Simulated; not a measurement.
**Tuning the hybrid under G0W0: GeS (Pnma)**

How do the start's gap and the G0W0 gap of GeS (Pnma) follow the exact-exchange fraction?

Method: G0W0 on a series of starts, plane waves, PAW.

**What was measured.**

- Gap 1.78 eV: optical gap: neutral exciton X, direct transition at Gamma, polarized along armchair; exciton binding not added; photoluminescence and reflectance contrast; 5 K; bulk crystal (“Anisotropic Optical and Vibrational Properties of GeS”, 2021, pmc:8624986).

- Gap 1.778 eV: optical gap: free neutral exciton (X) energy extrapolated to 0 K, armchair polarized, from PL; temperature-dependent photoluminescence, O'Donnell fit; 0 K; bulk crystal (about 50 nm thick flake encapsulated in h-BN) (“Optical properties of orthorhombic germanium sulfide: Unveiling the Anisotropic Nature of Wannier Exciton”, 2023, arxiv:2305.00174).

Most raw output is cut from this account.

## 1. Starting point

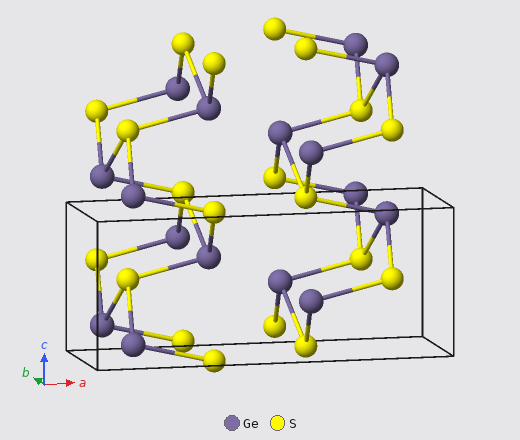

The starting structure, seen slightly off an axis (germanium purple, sulfur yellow). 1×2×2 cells are drawn. Some periodic images of atoms are drawn too.

Structure file:

```cif
data_structure
_symmetry_space_group_name_H-M 'Pnma'
_symmetry_Int_Tables_number 62
_cell_length_a 10.4810
_cell_length_b 3.6460
_cell_length_c 4.2990
_cell_angle_alpha 90.000
_cell_angle_beta 90.000
_cell_angle_gamma 90.000
_cell_volume 164.28
loop_
_atom_site_label
_atom_site_type_symbol
_atom_site_symmetry_multiplicity
_atom_site_Wyckoff_symbol
_atom_site_fract_x
_atom_site_fract_y
_atom_site_fract_z
_atom_site_occupancy
Ge1 Ge 4 c 0.12210 0.25000 0.12770 1
S1 S 4 c 0.84950 0.25000 0.50230 1
```

The cell and positions come from the Crystallography Open Database and are kept as given unless a step says otherwise.

## 2. Start PBE

G0W0 replaces the xc potential by the self-energy, built once from these orbitals. Only a window of levels is corrected, while the sums run over the empty bands that the input names. This step takes PAW set soft_1 files.

This step: G0W0 on PBE, plane waves, PAW; PAW set soft_1.

input.yaml reads:

```yaml
crystal:
  lattice:
    - [10.481, 0.0, 0.0]
    - [0.0, 3.646, 0.0]
    - [0.0, 0.0, 4.299]
  atoms:
    - { symbol: Ge, position: [0.1221, 0.25, 0.1277] }
    - { symbol: Ge, position: [0.3779, 0.75, 0.6277] }
    - { symbol: Ge, position: [0.6221, 0.25, 0.3723] }
    - { symbol: Ge, position: [0.8779, 0.75, 0.8723] }
    - { symbol: S, position: [0.8495, 0.25, 0.5023] }
    - { symbol: S, position: [0.6505, 0.75, 0.0023] }
    - { symbol: S, position: [0.3495, 0.25, 0.9977] }
    - { symbol: S, position: [0.1505, 0.75, 0.4977] }
kpoints:
  mp_grid: { grid: [2, 4, 4] }
hamiltonian:
  xc: pbe
  pseudopotentials: { kind: paw, paw: { folder: soft_1 } }
scf:
  occupations: { method: fixed }
gw:
  n_empty_bands: 685
  ecut_chi: 150.0
  qp_bands: [v2, c2]
  qp_kpoints: band_edges
  screening: { model: contour_deformation }
```

On the command line:

```bash
$ dft run input.yaml --threads 3 --pin off --max-ram 92160MiB --backend cuda --events-out ev --progress --plain --runs-dir out --devices 1 --max-vram 13GiB
```

It took 76 s on 1 × NVIDIA H100 80GB HBM3 (shared by 6 runs) with 3 threads of AMD EPYC 7R13 (Zen 3), shared host; peak memory 3.1 GiB; 2.4 min of CPU time.

Numbers from this step:

* bands summed: 725
* RPA ε∞ on this mesh (eigenvalues): 11.05, 11.58, 16.03
* plane waves in the screening matrix: 695
* q-points in the mesh: 32
* G0W0 gap on the mesh: 1.577 eV
* k of the valence top: 0, 0, 0
* k of the conduction bottom: 0, 0, 0
* starting gap on the mesh: 1.126 eV
* Z at the valence top: 0.7475
* Z at the conduction bottom: 0.7742
* least direct G0W0 gap on the computed points: 1.577 eV

The gap on the mesh goes from 1.13 eV to 1.58 eV, a correction of +0.45 eV. Between the two edge states, bare exchange in place of the xc potential would open the gap by 5.19 eV, and correlation takes back 4.74 eV.

## 3. Start PBE with 10 % screened exact exchange

The share of exact exchange in the start is moved, to follow start and result together. These starts are built on PBE, whatever the semilocal base run was.

This step: G0W0 on PBE, screened, (fraction 0.1, omega 0.2078 1/A), plane waves, PAW; PAW set soft_1.

Changes to input.yaml since step 2:

```diff
@@ -17,3 +17,6 @@
 hamiltonian:
-  xc: pbe
+  xc:
+    exchange: pbe
+    correlation: pbe
+    exx: { coeff: 0.1, omega: 0.2078 }
   pseudopotentials: { kind: paw, paw: { folder: soft_1 } }
```

Run time: 2.7 min. Hardware: 1 × NVIDIA H100 80GB HBM3 (shared by 6 runs) with 3 threads; peak memory 3.5 GiB; 3.5 min of CPU time.

Numbers from this step:

```yaml
bands_summed: 725
rpa_eps_infinity_on_this_mesh_eigenvalues: 9.993, 10.46, 13.67
plane_waves_in_the_screening_matrix: 695
q_points_in_the_mesh: 32
g0w0_gap_on_the_mesh: 1.681 eV
k_of_the_valence_top: 0, 0, 0
k_of_the_conduction_bottom: 0, 0, 0
starting_gap_on_the_mesh: 1.350 eV
z_at_the_valence_top: 0.7590
z_at_the_conduction_bottom: 0.7843
least_direct_g0w0_gap_on_the_computed_points: 1.681 eV
```

Against the run with 2×4×4 mesh, 685 empty bands, screening to 150 eV, PAW set soft_1 files on PBE, the gap moves by +0.10 eV, while the start moved by +0.22 eV.

## 4. Start PBE with 15 % screened exact exchange

This step: G0W0 on PBE, screened, (fraction 0.15, omega 0.2078 1/A), plane waves, PAW; PAW set soft_1.

Changes to input.yaml since step 3:

```diff
@@ -20,3 +20,3 @@
     correlation: pbe
-    exx: { coeff: 0.1, omega: 0.2078 }
+    exx: { coeff: 0.15, omega: 0.2078 }
   pseudopotentials: { kind: paw, paw: { folder: soft_1 } }
```

The job ended after 3.5 min (1 × NVIDIA H100 80GB HBM3 (shared by 6 runs) with 3 threads; peak memory 3.5 GiB).

Numbers from this step:

```
bands summed                                 : 725
RPA ε∞ on this mesh (eigenvalues)            : 9.521, 9.963, 12.71
plane waves in the screening matrix          : 695
G0W0 gap on the mesh                         : 1.733 eV
k of the valence top                         : 0, 0, 0
k of the conduction bottom                   : 0, 0, 0
starting gap on the mesh                     : 1.467 eV
least direct G0W0 gap on the computed points : 1.733 eV
```

Against the run with 2×4×4 mesh, 685 empty bands, screening to 150 eV, PAW set soft_1 files on PBE with 10 % screened exact exchange, the gap moves by +0.05 eV, while the start moved by +0.12 eV.

## 5. Start PBE with 30 % screened exact exchange

This step: G0W0 on PBE, screened, (fraction 0.3, omega 0.2078 1/A), plane waves, PAW; PAW set soft_1.

Changes to input.yaml since step 4:

```diff
@@ -20,3 +20,3 @@
     correlation: pbe
-    exx: { coeff: 0.15, omega: 0.2078 }
+    exx: { coeff: 0.3, omega: 0.2078 }
   pseudopotentials: { kind: paw, paw: { folder: soft_1 } }
```

It took 3.2 min on 1 × NVIDIA H100 80GB HBM3 (shared by 6 runs) with 3 threads; peak memory 3.5 GiB; 4.3 min of CPU time.

Numbers from this step:

* bands summed: 725
* RPA ε∞ on this mesh (eigenvalues): 8.302, 8.706, 10.45
* plane waves in the screening matrix: 695
* G0W0 gap on the mesh: 1.890 eV
* k of the valence top: 0, 0, 0
* k of the conduction bottom: 0, 0, 0
* starting gap on the mesh: 1.833 eV
* least direct G0W0 gap on the computed points: 1.890 eV

Against the run with 2×4×4 mesh, 685 empty bands, screening to 150 eV, PAW set soft_1 files on PBE with 15 % screened exact exchange, the gap moves by +0.16 eV, while the start moved by +0.37 eV.

## 6. Start PBE with 50 % screened exact exchange

This step: G0W0 on PBE, screened, (fraction 0.5, omega 0.2078 1/A), plane waves, PAW; PAW set soft_1.

Changes to input.yaml since step 5:

```diff
@@ -20,3 +20,3 @@
     correlation: pbe
-    exx: { coeff: 0.3, omega: 0.2078 }
+    exx: { coeff: 0.5, omega: 0.2078 }
   pseudopotentials: { kind: paw, paw: { folder: soft_1 } }
```

Run time: 2.9 min. Hardware: 1 × NVIDIA H100 80GB HBM3 (shared by 6 runs) with 3 threads; peak memory 3.3 GiB.

This step gave:

```yaml
bands_summed: 725
rpa_eps_infinity_on_this_mesh_eigenvalues: 7.041, 7.416, 8.387
plane_waves_in_the_screening_matrix: 695
g0w0_gap_on_the_mesh: 2.098 eV
k_of_the_valence_top: 0, 0, 0
k_of_the_conduction_bottom: 0, 0, 0
starting_gap_on_the_mesh: 2.334 eV
least_direct_g0w0_gap_on_the_computed_points: 2.098 eV
```

Against the run with 2×4×4 mesh, 685 empty bands, screening to 150 eV, PAW set soft_1 files on PBE with 30 % screened exact exchange, the gap moves by +0.21 eV, while the start moved by +0.50 eV.

## 7. Start PBE with 75 % screened exact exchange

This step: G0W0 on PBE, screened, (fraction 0.75, omega 0.2078 1/A), plane waves, PAW; PAW set soft_1.

Changes to input.yaml since step 6:

```diff
@@ -20,3 +20,3 @@
     correlation: pbe
-    exx: { coeff: 0.5, omega: 0.2078 }
+    exx: { coeff: 0.75, omega: 0.2078 }
   pseudopotentials: { kind: paw, paw: { folder: soft_1 } }
```

Run time: 2.8 min. Hardware: 1 × NVIDIA H100 80GB HBM3 (shared by 6 runs) with 3 threads; peak memory 3.4 GiB; 3.7 min of CPU time.

Numbers from this step:

```
bands summed                                 : 725
RPA ε∞ on this mesh (eigenvalues)            : 5.882, 6.225, 6.698
plane waves in the screening matrix          : 695
G0W0 gap on the mesh                         : 2.360 eV
k of the valence top                         : 0, 0, 0
k of the conduction bottom                   : 0, 0, 0
starting gap on the mesh                     : 2.925 eV
least direct G0W0 gap on the computed points : 2.360 eV
```

Against the run with 2×4×4 mesh, 685 empty bands, screening to 150 eV, PAW set soft_1 files on PBE with 50 % screened exact exchange, the gap moves by +0.26 eV, while the start moved by +0.59 eV.

## 8. The series

All with 2×4×4 mesh, 685 empty bands, screening to 150 eV, PAW set soft_1 files. The hybrids mix exact exchange into PBE, at short range alone; the row at zero is PBE. Times are wall times on 1 × NVIDIA H100 80GB HBM3 (shared by 6 runs) with 3 threads of AMD EPYC 7R13 (Zen 3), shared host, good to a factor of about two.

```tsv
exact-exchange fraction	starting gap (eV)	G0W0 gap (eV)	shift (eV)	mean RPA ε∞	time
0	1.13	1.58	+0.45	12.89	76 s
0.1	1.35	1.68	+0.33	11.37	2.7 min
0.15	1.47	1.73	+0.27	10.73	3.5 min
0.3	1.83	1.89	+0.06	9.15	3.2 min
0.5	2.33	2.10	−0.24	7.61	2.9 min
0.75	2.92	2.36	−0.57	6.27	2.8 min
```

The parts of the quasiparticle energy at the two band edges (eV; QP = start + Σx + Σc − Vxc):

```tsv
run	edge	start	Σx	Σc	Vxc	Z	QP
PBE	valence top	7.55	-17.00	1.08	-15.47	0.75	7.10
PBE	conduction bottom	8.68	-8.51	-3.66	-12.17	0.77	8.68
PBE with 75 % screened exact exchange	valence top	6.41	-16.98	0.93	-16.42	0.82	6.78
PBE with 75 % screened exact exchange	conduction bottom	9.48	-7.69	-3.48	-10.83	0.84	9.14
```

For a hybrid start, Vxc holds its share of exact exchange. Where G0W0 reorders the edges (PBE with 75 % screened exact exchange), the two states listed lie further apart at the start than the starting gap.

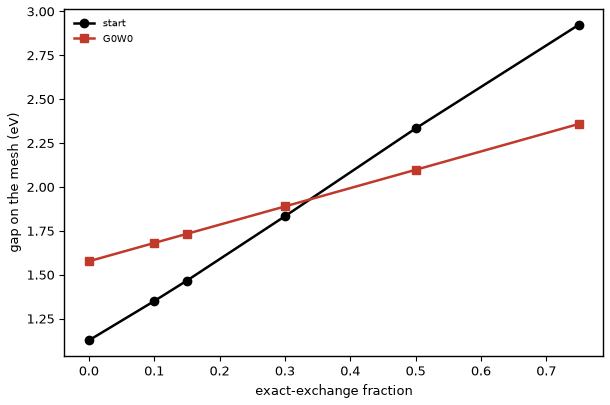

Starting and G0W0 gaps against the exact-exchange fraction.

## 9. Summary of results

| Property | Result |
| --- | --- |
| PBE | start 1.13 eV, G0W0 1.58 eV |
| PBE with 10 % screened exact exchange | start 1.35 eV, G0W0 1.68 eV |
| PBE with 15 % screened exact exchange | start 1.47 eV, G0W0 1.73 eV |
| PBE with 30 % screened exact exchange | start 1.83 eV, G0W0 1.89 eV |
| PBE with 50 % screened exact exchange | start 2.33 eV, G0W0 2.10 eV |
| PBE with 75 % screened exact exchange | start 2.92 eV, G0W0 2.36 eV |
| known limits | not at the basis limit; no spin-orbit coupling; coarse k mesh |

In words: From 0 to 0.75 the starting gap changes by +1.80 eV and the G0W0 gap by +0.78 eV, while the mean ε∞ goes from 12.89 to 6.27. Against experiment, by G0W0@PBE: the direct gap of 1.58 eV lies −0.20 eV from the measured 1.78 eV (exciton, 5 K, 2021); the direct gap of 1.58 eV lies −0.20 eV from the measured 1.778 eV (exciton, 0 K, encapsulated, 2023). An exciton line or allowed optical edge lies below the quasiparticle gap by the binding energy; a forbidden edge can push the onset above it. The fundamental gap at the top of the series is 2.36 eV. These are gaps on a coarse mesh. The calculation has static nuclei and no excitons; a measured gap holds zero-point and thermal motion, which mostly lowers it. Bands and cutoff are finite, so the gap is not at the basis limit. The miss can reach some tenths of an eV and take either sign; the mesh is an error of its own. The 2×4×4 mesh is coarse for this cell (its supercell is 15 Å along the shortest edge). The RPA ε∞ on it, from the PBE start, is 11.05, 11.58 and 16.03; such meshes misread the long-range screening, most where the gap is narrow. The many-body steps are scalar-relativistic: spin-orbit coupling is not in them.

[Paths, hosts, dates, memory and timing lines, banners, echoed tables and standing remarks are left out of the program output.]

[Logs are printed without paths, hosts, clocks, repeated set-up lines and the standing remarks that a program may print on its own settings, such as how far it seeks lower states.]

[Runs of the session that timed out or met a known fault of the program may be left out.]

[Cells called generated may have been cut or substituted from an entry of the Crystallography Open Database or the Materials Project.]

[Hosts, paths, dates, database ids (printed as entryN), source tags and the programs' standing remarks are cut or masked in the printed files.]
